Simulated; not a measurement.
Geometry relaxation of V$_{2}$O$_{5}$ (part 1 of 2)

The run: geometry relaxation of V$_{2}$O$_{5}$ (Pmmn, 14 atoms in the cell). Method and program: DFT, PBE, plane-wave PAW, default files, scalar-relativistic, frozen cores, no spin polarisation.

Its volume is 1.06 times that of the source entry. It belongs to a series of runs on one base structure; here: volume scaled by 1.06, ions relaxed.

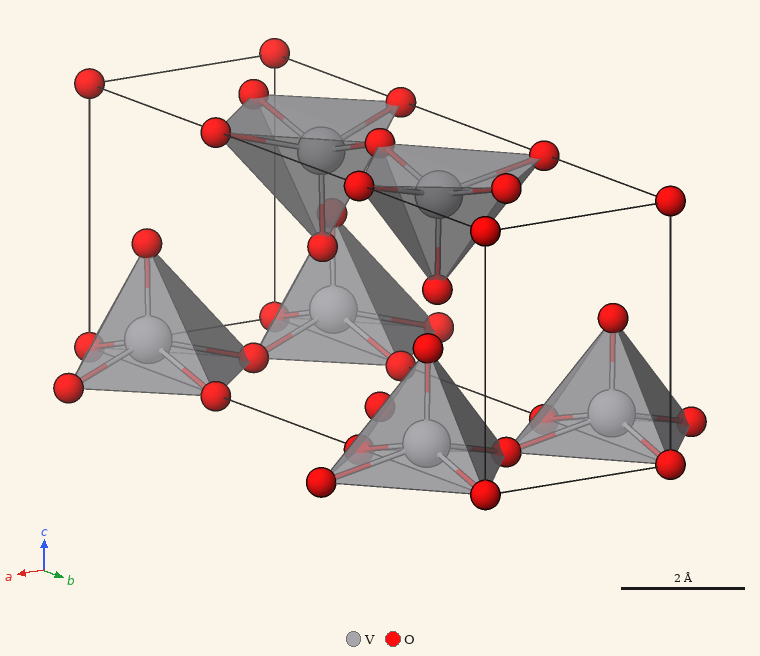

**Figure 1.** The input geometry (polyhedral view of the cell of the calculation, seen at an oblique angle; polyhedra are completed across the faces of the cell).

### Results in brief

```csv
quantity,value
outcome,converged
space group (tolerance 0.01 Å),Pmmn (59)
electrons treated,112
free energy,−17331.2950 eV
Fermi energy,4.480 eV
gap on the k-point mesh,1.77 eV
pressure,−2.51 GPa
final volume,189.97 Å³
field gradient V_zz (10²¹ V/m²),"V −1.00, V −1.00, V −1.00, V −1.00, O −1.18, O −1.18, O −1.18, O −1.18 (the first 8 of 14 sites)"
"largest force (length of the vector) at the end, held atoms and coordinates included",0.005 eV/Å
final cell,"a = 3.634 Å, b = 11.738 Å, c = 4.454 Å, α = 90.00°, β = 90.00°, γ = 90.00°"
hardware,"4 threads of Intel Xeon (Granite Rapids), 64 GiB of memory available, shared host"
wall time,21 s (CPU time 74 s)
peak memory,0.87 GiB
```

### Notes

Warnings of the run: the SCF threshold is looser than advised for the printed stress.

### The input
```yaml
crystal:
  lattice:
    - [3.6339000991, 0.0, 0.0]
    - [0.0, 11.7377828117, 0.0]
    - [0.0, 0.0, 4.4536688083]
  atoms:
    - { symbol: V, position: [0.0, 0.8514993968, 0.1132752329] }
    - { symbol: V, position: [0.0, 0.1485006032, 0.1132752329] }
    - { symbol: V, position: [0.5, 0.3514993968, 0.8867247671] }
    - { symbol: V, position: [0.5, 0.6485006032, 0.8867247671] }
    - { symbol: O, position: [0.0, 0.8549975377, 0.4758656881] }
    - { symbol: O, position: [0.0, 0.1450024623, 0.4758656881] }
    - { symbol: O, position: [0.5, 0.3549975377, 0.5241343119] }
    - { symbol: O, position: [0.5, 0.6450024623, 0.5241343119] }
    - { symbol: O, position: [0.0, 0.6809045666, 0.9946811994] }
    - { symbol: O, position: [0.0, 0.3190954334, 0.9946811994] }
    - { symbol: O, position: [0.5, 0.1809045666, 0.0053188006] }
    - { symbol: O, position: [0.5, 0.8190954334, 0.0053188006] }
    - { symbol: O, position: [0.0, 0.0, 1.0016852918] }
    - { symbol: O, position: [0.5, 0.5, -0.0016852918] }
kpoints:
  mp_grid: { grid: [7, 2, 6] }
scf:
  occupations: { method: fermi_dirac, width: 0.02 }
hamiltonian:
  xc: pbe
  pseudopotentials: { kind: paw, frozen_core: stored }
output:
  forces: true
  stress: true
  populations: true
  efg: { quadrupole_moments_barn: { V: -0.052, O: -0.02558 } }
  write_density: true
  write_potential: true
  elf: true
  volumetric_format: npy
relax:
  f_tol: 0.02
  max_steps: 60
```

Run as:
```bash
dft run input.yaml --threads 4 --pin off --max-ram 8192MiB --backend cpu --events-out ev --progress --plain --runs-dir out
```

### Output
```
Warning: output.stress: scf.convergence.dr2_threshold = 1e-7 eV (the SCF's general default) is looser than the 1.4e-9 eV advised for a printed stress (1e-10 eV for each atom of the cell: 14). What an SCF threshold leaves in a stress goes as its square root, and in the free energy as the threshold itself, and one threshold admits the most on a small cell: of the crystals measured, under no hybrid functional and no lock of the moments, on runs that ended without the residual-converged pass, on stresses that held no estimate of that error, the worst erred by over 100 MPa in a component at 1e-7 eV an atom and by under 5 at 1e-10. Every solve of this run answers to scf.convergence.dr2_threshold, and the tensor of one is reported: a single SCF on the reported geometry and on this run's grids (its basis.xc_grid and basis.ecutrho_ratio typed), with scf.convergence.dr2_threshold at 1.4e-9 eV or tighter, prints it and tightens no other solve. Else set scf.convergence.dr2_threshold to 1.4e-9 eV or tighter. The threshold is an SCF's pass mark: one that does not reach it within its budget of iterations ends unconverged, or closes short of it on a stop that the run arms, and scf.convergence.dr2_threshold's page says what that costs each kind of run
Engine: dft, x86_64-unknown-linux-gnu
Pseudopotentials: kind: paw
Pseudopotential: V, paw, valence charge 13, recommended cutoff 420 eV (normal), V.paw
Pseudopotential: O, paw, valence charge 6, recommended cutoff 420 eV (normal), O.paw
Functional definition: PBE
  parameter kappa = 0.804
  parameter beta = 0.06672455060314922
  exchange = pbe_x(kappa = kappa, mu = beta*pi^2/3)
  correlation = pbe_c(beta = beta)
Crystal: 14 atoms, lattice volume = 189.966 Å³
Basis set: ecut = 420 eV, 3717 PW (Γ), exchange–correlation on 50×160×60 points (8 copies of the dense FFT grid, shifted against one another)
Bands: 70, of which v1, the nominal top of the filled ones, is band 56 counted from 1 (55 counted from 0)
Symmetry: 8 space group operations
Space group: Pmmn (ITA 59), of the structure as read, at distance tolerance 5.7e-5 Å
k-points: 32 of 84
Non-local potential: V, projectors of the file, l = 0: 3, l = 1: 2, l = 2: 3, l = 3: 1
Non-local potential: O, projectors of the file, l = 0: 2, l = 1: 2, l = 2: 1
PAW form: soft (Blöchl's): semilocal exchange-correlation on the pseudo side does not see the compensation charge
PAW one-centre angular grid: V, 590 points (default); XC on 64 Gauss nodes
PAW one-centre angular grid: O, 110 points (default); XC on 64 Gauss nodes
Initial density: superposition of atomic densities (neutral atoms: chi_scale 0, normalization atom), corrected by the library's trained network
Initial wavefunctions: pseudopotential atomic-orbital guess
Functional: x = pbe(κ = 0.804, μ = 0.2195149727645171), c = pbe(β = 0.06672455060314922)
SCF iter   1: F=—  HF=-17331.155488 eV  |F-HF|=—  |Δ(HF+E_count)|=         —  Δρ=8.45e-3  dr2=1.78e-1  ethr=1.77e-3  ⟨swp⟩=5.2  Hψ=7750  notcnv=0  defer=91
preconditioner: auto → Resta (q_TF=auto, 2.498 Å⁻¹)  ε∞=7.9  [insulator: Δε(μ)=1.718 eV  Ē_g=9.197 eV  σ=0.020 eV  W_gap=1.00  n_scr=56 (ndim 8)  ℏωp=24.1 eV  f_vac=0.173  D(μ)=0.00/eV (n_scr^D=0)  ε∞_Penn≈7.9]
SCF iter   2: F=—  HF=-17331.157096 eV  |F-HF|=—  |Δ(HF+E_count)|=   1.61e-3  Δρ=1.05e-2  dr2=1.91e-1  ethr=1.59e-4  ⟨swp⟩=2.0  Hψ=3543  notcnv=0  defer=246
SCF iter   3: F=—  HF=-17331.138364 eV  |F-HF|=—  |Δ(HF+E_count)|=   1.87e-2  Δρ=3.25e-3  dr2=2.31e-2  ethr=1.59e-4  ⟨swp⟩=2.0  Hψ=3125  notcnv=0  defer=246
SCF iter   4: F=—  HF=-17331.136996 eV  |F-HF|=—  |Δ(HF+E_count)|=   1.37e-3  Δρ=1.42e-3  dr2=5.50e-3  ethr=2.06e-5  ⟨swp⟩=2.0  Hψ=3156  notcnv=0  defer=246
SCF iter   5: F=—  HF=-17331.136511 eV  |F-HF|=—  |Δ(HF+E_count)|=   4.84e-4  Δρ=3.62e-4  dr2=3.84e-4  ethr=4.91e-6  ⟨swp⟩=2.0  Hψ=3145  notcnv=0  defer=246
SCF iter   6: F=—  HF=-17331.136569 eV  |F-HF|=—  |Δ(HF+E_count)|=   5.80e-5  Δρ=2.98e-4  dr2=2.07e-4  ethr=3.43e-7  ⟨swp⟩=2.0  Hψ=3340  notcnv=0  defer=246
SCF iter   7: F=—  HF=-17331.136552 eV  |F-HF|=—  |Δ(HF+E_count)|=   1.71e-5  Δρ=8.52e-5  dr2=1.81e-5  ethr=1.85e-7  ⟨swp⟩=2.0  Hψ=3103  notcnv=0  defer=246
SCF iter   8: F=-17331.136562 eV  HF=-17331.136560 eV  |F-HF|=1.42e-6  |Δ(HF+E_count)|=   8.20e-6  Δρ=3.17e-5  dr2=2.07e-6  ethr=8.93e-9  ⟨swp⟩=9.0  Hψ=14474  notcnv=0
SCF 1 converged in 8 iterations: F = -17331.136562 eV  dr2 = 2.07e-6
  greatest PAW one-centre occupation: 1.000 electrons in one spin orbital (limit 2), on the V atom at site 3 (counted from 0), in its partial waves of l = 0
relax step   1: F+E_penalty+E_count = -17331.13656190 eV  Δ(F+E_penalty+E_count) = +0.000e0 eV  max|allowed force component| = 1.522e0 eV/Å  Δτ_max = 0.0000 Å  (8 SCF iters, dr2 threshold 1.00e-5 eV, accepted)
Initial density: handed on by an earlier stage of this run
Initial wavefunctions: those handed on with the density
iter 1 solved again at ethr=1.38e-4 eV; its pass at ethr=3.10e-3 eV (dr2=1.55e-1 eV) is discarded
SCF iter   1: F=—  HF=-17331.284071 eV  |F-HF|=—  |Δ(HF+E_count)|=         —  Δρ=8.81e-3  dr2=1.53e-1  ethr=1.38e-4  ⟨swp⟩=1.0  Hψ=6383  notcnv=0  defer=260
preconditioner: auto → Resta (q_TF=auto, 2.498 Å⁻¹)  ε∞=7.8  [insulator: Δε(μ)=1.698 eV  Ē_g=9.263 eV  σ=0.020 eV  W_gap=1.00  n_scr=56 (ndim 8)  ℏωp=24.1 eV  f_vac=0.176  D(μ)=0.00/eV (n_scr^D=0)  ε∞_Penn≈7.8]
SCF iter   2: F=—  HF=-17331.281373 eV  |F-HF|=—  |Δ(HF+E_count)|=   2.70e-3  Δρ=8.68e-3  dr2=1.26e-1  ethr=1.36e-4  ⟨swp⟩=2.0  Hψ=3256  notcnv=0  defer=260
SCF iter   3: F=—  HF=-17331.267109 eV  |F-HF|=—  |Δ(HF+E_count)|=   1.43e-2  Δρ=2.76e-3  dr2=1.01e-2  ethr=1.12e-4  ⟨swp⟩=2.0  Hψ=2979  notcnv=0  defer=260
SCF iter   4: F=—  HF=-17331.267228 eV  |F-HF|=—  |Δ(HF+E_count)|=   1.19e-4  Δρ=1.42e-3  dr2=2.03e-3  ethr=8.99e-6  ⟨swp⟩=2.0  Hψ=3350  notcnv=0  defer=258
SCF iter   5: F=—  HF=-17331.267069 eV  |F-HF|=—  |Δ(HF+E_count)|=   1.59e-4  Δρ=2.28e-4  dr2=1.19e-4  ethr=1.81e-6  ⟨swp⟩=2.0  Hψ=2886  notcnv=0  defer=258
SCF iter   6: F=—  HF=-17331.267083 eV  |F-HF|=—  |Δ(HF+E_count)|=   1.48e-5  Δρ=1.44e-4  dr2=3.79e-5  ethr=8.93e-8  ⟨swp⟩=8.1  Hψ=15469  notcnv=0
SCF iter   7: F=-17331.267081 eV  HF=-17331.267083 eV  |F-HF|=1.11e-6  |Δ(HF+E_count)|=   8.55e-7  Δρ=5.82e-5  dr2=7.00e-6  ethr=3.39e-8  ⟨swp⟩=9.7  Hψ=17040  notcnv=0
SCF 2 converged in 7 iterations: F = -17331.267081 eV  dr2 = 7.00e-6
relax step   2: F+E_penalty+E_count = -17331.26708150 eV  Δ(F+E_penalty+E_count) = -1.305e-1 eV  max|allowed force component| = 6.911e-1 eV/Å  Δτ_max = 0.0455 Å  (7 SCF iters, dr2 threshold 1.00e-4 eV, accepted)
SCF iter   1: F=—  HF=-17331.301099 eV  |F-HF|=—  |Δ(HF+E_count)|=         —  Δρ=5.23e-3  dr2=5.80e-2  ethr=5.23e-4  ⟨swp⟩=3.3  Hψ=4552  notcnv=0  defer=261
preconditioner: auto → Resta (q_TF=auto, 2.498 Å⁻¹)  ε∞=7.6  [insulator: Δε(μ)=1.753 eV  Ē_g=9.356 eV  σ=0.020 eV  W_gap=1.00  n_scr=56 (ndim 8)  ℏωp=24.1 eV  f_vac=0.178  D(μ)=0.00/eV (n_scr^D=0)  ε∞_Penn≈7.6]
SCF iter   2: F=—  HF=-17331.300072 eV  |F-HF|=—  |Δ(HF+E_count)|=   1.03e-3  Δρ=5.28e-3  dr2=4.57e-2  ethr=5.18e-5  ⟨swp⟩=2.1  Hψ=3527  notcnv=0  defer=258
SCF iter   3: F=—  HF=-17331.294773 eV  |F-HF|=—  |Δ(HF+E_count)|=   5.30e-3  Δρ=1.63e-3  dr2=4.02e-3  ethr=4.08e-5  ⟨swp⟩=2.1  Hψ=3075  notcnv=0  defer=258
SCF iter   4: F=—  HF=-17331.295025 eV  |F-HF|=—  |Δ(HF+E_count)|=   2.51e-4  Δρ=8.05e-4  dr2=8.44e-4  ethr=3.59e-6  ⟨swp⟩=2.0  Hψ=2630  notcnv=0  defer=258
SCF iter   5: F=—  HF=-17331.294919 eV  |F-HF|=—  |Δ(HF+E_count)|=   1.06e-4  Δρ=1.53e-4  dr2=6.05e-5  ethr=7.54e-7  ⟨swp⟩=2.0  Hψ=2896  notcnv=0  defer=258
SCF iter   6: F=—  HF=-17331.294927 eV  |F-HF|=—  |Δ(HF+E_count)|=   7.75e-6  Δρ=1.08e-4  dr2=2.28e-5  ethr=2.67e-8  ⟨swp⟩=9.8  Hψ=17472  notcnv=0
SCF iter   7: F=-17331.294927 eV  HF=-17331.294927 eV  |F-HF|=4.24e-8  |Δ(HF+E_count)|=   2.06e-7  Δρ=4.05e-5  dr2=3.55e-6  ethr=2.03e-8  ⟨swp⟩=9.8  Hψ=15921  notcnv=0
SCF 3 converged in 7 iterations: F = -17331.294927 eV  dr2 = 3.55e-6
  Residual-converged pass: ⟨swp⟩=1.0  Hψ=2368  notcnv=0  max |occ|·‖R‖ = 7.0e-9 eV (tolerance 1.0e-8 eV)  dr2=3.55e-6  dr2_onsite=1.38e-7  max |Δocc| = 0.0e0
relax step   3: F+E_penalty+E_count = -17331.29492702 eV  Δ(F+E_penalty+E_count) = -2.785e-2 eV  max|allowed force component| = 2.625e-2 eV/Å  Δτ_max = 0.0295 Å  (7 SCF iters, dr2 threshold 2.99e-5 eV, accepted)
iter 1 solved again at ethr=3.18e-9 eV; its pass at ethr=3.10e-3 eV (dr2=3.56e-6 eV) is discarded
SCF iter   1: F=—  HF=-17331.294394 eV  |F-HF|=—  |Δ(HF+E_count)|=         —  Δρ=4.07e-5  dr2=3.55e-6  ethr=3.18e-9  ⟨swp⟩=1.0  Hψ=5440  notcnv=0  defer=258
preconditioner: auto → Resta (q_TF=auto, 2.498 Å⁻¹)  ε∞=7.6  [insulator: Δε(μ)=1.769 eV  Ē_g=9.370 eV  σ=0.020 eV  W_gap=1.00  n_scr=56 (ndim 8)  ℏωp=24.1 eV  f_vac=0.179  D(μ)=0.00/eV (n_scr^D=0)  ε∞_Penn≈7.6]
SCF iter   2: F=—  HF=-17331.294928 eV  |F-HF|=—  |Δ(HF+E_count)|=   5.34e-4  Δρ=2.78e-5  dr2=2.18e-6  ethr=3.17e-9  ⟨swp⟩=2.0  Hψ=3774  notcnv=0  defer=258
SCF iter   3: F=—  HF=-17331.294928 eV  |F-HF|=—  |Δ(HF+E_count)|=   3.12e-7  Δρ=2.40e-5  dr2=1.32e-6  ethr=1.94e-9  ⟨swp⟩=2.0  Hψ=2877  notcnv=0  defer=258
SCF iter   4: F=—  HF=-17331.294928 eV  |F-HF|=—  |Δ(HF+E_count)|=   4.53e-7  Δρ=2.17e-5  dr2=1.21e-6  ethr=1.18e-9  ⟨swp⟩=2.0  Hψ=2966  notcnv=0  defer=258
SCF iter   5: F=-17331.294928 eV  HF=-17331.294928 eV  |F-HF|=8.39e-9  |Δ(HF+E_count)|=   1.12e-8  Δρ=5.16e-6  dr2=2.13e-8  ethr=8.93e-11  ⟨swp⟩=6.8  Hψ=13728  notcnv=0
SCF 4 converged in 5 iterations: F = -17331.294928 eV  dr2 = 2.13e-8
relax step   4: F+E_penalty+E_count = -17331.29492839 eV  Δ(F+E_penalty+E_count) = -1.365e-6 eV  max|allowed force component| = 2.638e-2 eV/Å  Δτ_max = 0.0000 Å  (5 SCF iters, accepted)
SCF iter   1: F=—  HF=-17331.294482 eV  |F-HF|=—  |Δ(HF+E_count)|=         —  Δρ=4.45e-4  dr2=3.47e-4  ethr=4.77e-6  ⟨swp⟩=2.2  Hψ=4081  notcnv=0  defer=258
preconditioner: auto → Resta (q_TF=auto, 2.498 Å⁻¹)  ε∞=7.6  [insulator: Δε(μ)=1.769 eV  Ē_g=9.368 eV  σ=0.020 eV  W_gap=1.00  n_scr=56 (ndim 8)  ℏωp=24.1 eV  f_vac=0.179  D(μ)=0.00/eV (n_scr^D=0)  ε∞_Penn≈7.6]
SCF iter   2: F=—  HF=-17331.294483 eV  |F-HF|=—  |Δ(HF+E_count)|=   8.73e-7  Δρ=4.38e-4  dr2=3.22e-4  ethr=3.10e-7  ⟨swp⟩=2.2  Hψ=3497  notcnv=0  defer=258
SCF iter   3: F=—  HF=-17331.294445 eV  |F-HF|=—  |Δ(HF+E_count)|=   3.75e-5  Δρ=1.52e-4  dr2=2.53e-5  ethr=2.88e-7  ⟨swp⟩=2.0  Hψ=2776  notcnv=0  defer=258
SCF iter   4: F=—  HF=-17331.295005 eV  |F-HF|=—  |Δ(HF+E_count)|=   5.60e-4  Δρ=7.32e-5  dr2=6.88e-6  ethr=2.26e-8  ⟨swp⟩=2.1  Hψ=3046  notcnv=0  defer=258
SCF iter   5: F=—  HF=-17331.295004 eV  |F-HF|=—  |Δ(HF+E_count)|=   7.31e-7  Δρ=1.37e-5  dr2=3.30e-7  ethr=6.14e-9  ⟨swp⟩=2.0  Hψ=2932  notcnv=0  defer=258
SCF iter   6: F=—  HF=-17331.295005 eV  |F-HF|=—  |Δ(HF+E_count)|=   2.80e-8  Δρ=8.48e-6  dr2=1.43e-7  ethr=8.93e-11  ⟨swp⟩=8.0  Hψ=12842  notcnv=0
SCF iter   7: F=-17331.295005 eV  HF=-17331.295005 eV  |F-HF|=4.76e-9  |Δ(HF+E_count)|=   1.31e-8  Δρ=2.41e-6  dr2=1.40e-8  ethr=8.93e-11  ⟨swp⟩=7.8  Hψ=12024  notcnv=0
SCF 5 converged in 7 iterations: F = -17331.295005 eV  dr2 = 1.40e-8
relax step   5: F+E_penalty+E_count = -17331.29500452 eV  Δ(F+E_penalty+E_count) = -7.613e-5 eV  max|allowed force component| = 4.807e-3 eV/Å  Δτ_max = 0.0021 Å  (7 SCF iters, accepted)
```

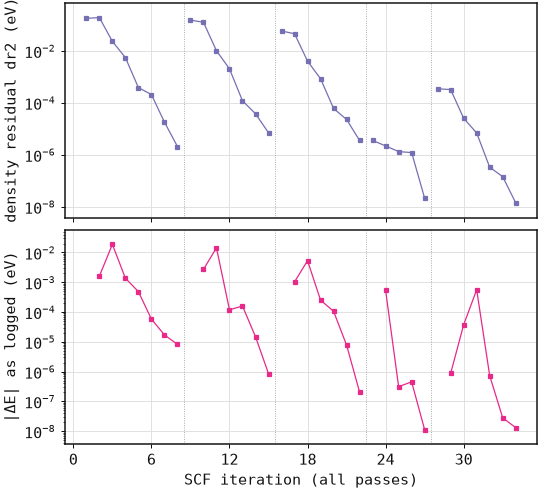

**Figure 2.** Convergence of the self-consistent field: density residual dr2 and size of the energy change against the SCF iteration. The dotted lines part the SCF passes of the relaxation: geometry steps, rejected trials and re-solves on a re-selected basis. The 5 passes take 5 to 8 iterations each, 34 in all.

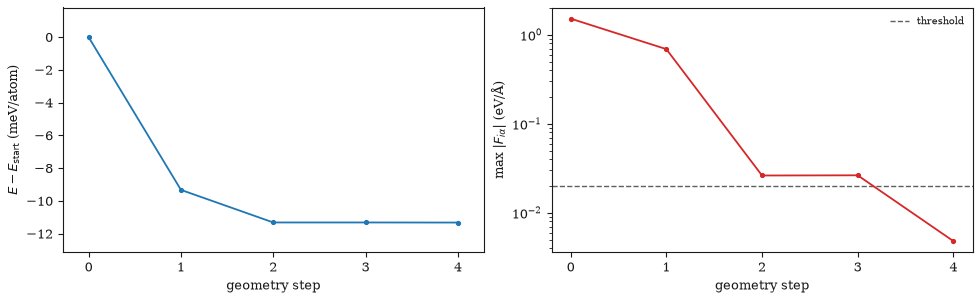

**Figure 3.** Progress of the relaxation, step by step (the first geometry is step 0 here and step 1 in the log).

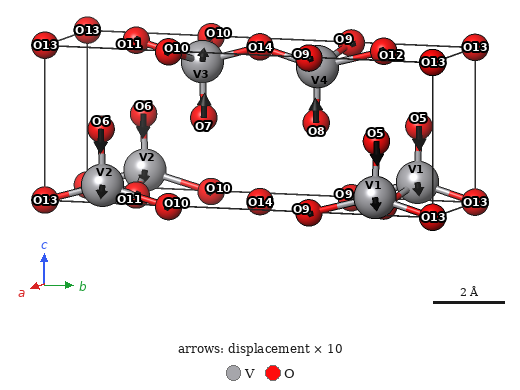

**Figure 4.** The starting structure with the displacements as black arrows, magnified 10 times (ball-and-stick view of the cell of the calculation, seen slightly off an axis). The largest moves, 0.073 Å, are those of O5, O6, O7 and O8. Largest moves by element: O 0.073 Å, V 0.041 Å. The cell doesn't change. Distances before and after: V1–O5 1.615 → 1.583 Å, V1–O9 2.071 → 2.053 Å, V1–O13 1.813 → 1.799 Å, V1–O12 1.918 → 1.910 Å. The space group stays Pmmn (No. 59). Over 4 geometry steps the energy falls by 11.3 meV per atom. The largest force component goes from 1.5 to 0.0048 eV/Å. (Atoms are counted from 1 in the order of the input.)

```
NSCF: frozen V_eff on 32 k-points
the band table was solved once a step of the walk had ended and its energy, with any forces and stress, was formed, with the checks that follow a solve (9858 applications of the Hamiltonian). They found nothing against the state; the energy, forces and stress were not computed again (output.eigenvalues in the input reference)
SCF converged after 7 iterations
Free energy (F): -17331.295005 eV
Harris-Foulkes:  -17331.295005 eV  (|F-HF|=4.76e-9)
Internal energy: -17331.295005 eV  (E = F + TS)
E sigma→0 (E₀):  -17331.295005 eV
Fermi energy:    4.479983 eV
--- Per-component energies (eV) ---
  E_band       = -1485.952913
  E_kinetic    = 3076.878627
  E_local      = -11555.524379  (includes V_loc(G=0)·N_el)
  E_nonlocal   = 274.048323
  E_hartree    = 4716.988589
  E_xc         = -1252.360103
  E_vxc        = -1592.457235  (∫ρ·V_xc dr)
  E_paw        = -6015.056797  (= ΣΔE_a)
  E_vpaw       = -1122.900559  (= ΣTr[D̂ρ^β])
  E_aug_tail   = 0.024900  (compensation charges beyond the density's cutoff)
  E_ewald      = -6576.294164
  E_smearing   = -0.000000  (= −TS)
  E_closure    = -0.000000  (closes the sum)
  Σ components = -17331.295005   (vs F -17331.295005, Δ=0.00e0)
--- Forces (eV/Å), atoms counted from 1 ---
  atom   1  V     -0.00000000    -0.00234784    -0.00331843
  atom   2  V     -0.00000000     0.00234784    -0.00331843
  atom   3  V      0.00000000    -0.00234784     0.00331843
  atom   4  V      0.00000000     0.00234784     0.00331843
  atom   5  O     -0.00000000     0.00242380     0.00241218
  atom   6  O     -0.00000000    -0.00242380     0.00241218
  atom   7  O      0.00000000     0.00242380    -0.00241218
  atom   8  O      0.00000000    -0.00242380    -0.00241218
  atom   9  O      0.00000000     0.00154122    -0.00480699
  atom  10  O      0.00000000    -0.00154122    -0.00480699
  atom  11  O     -0.00000000     0.00154122     0.00480699
  atom  12  O     -0.00000000    -0.00154122     0.00480699
  atom  13  O     -0.00000000    -0.00000000     0.00303682
  atom  14  O      0.00000000     0.00000000    -0.00303682
  max |Σ_I F_I| component: 2.39e-18 eV/Å
--- Stress (GPa, compression-positive) ---
       -4.982779      -0.000000       0.000000
       -0.000000      -3.321587      -0.000000
        0.000000      -0.000000       0.773225
  P = ⅓ Tr σ = -2.5104 GPa (-25.104 kbar)
```
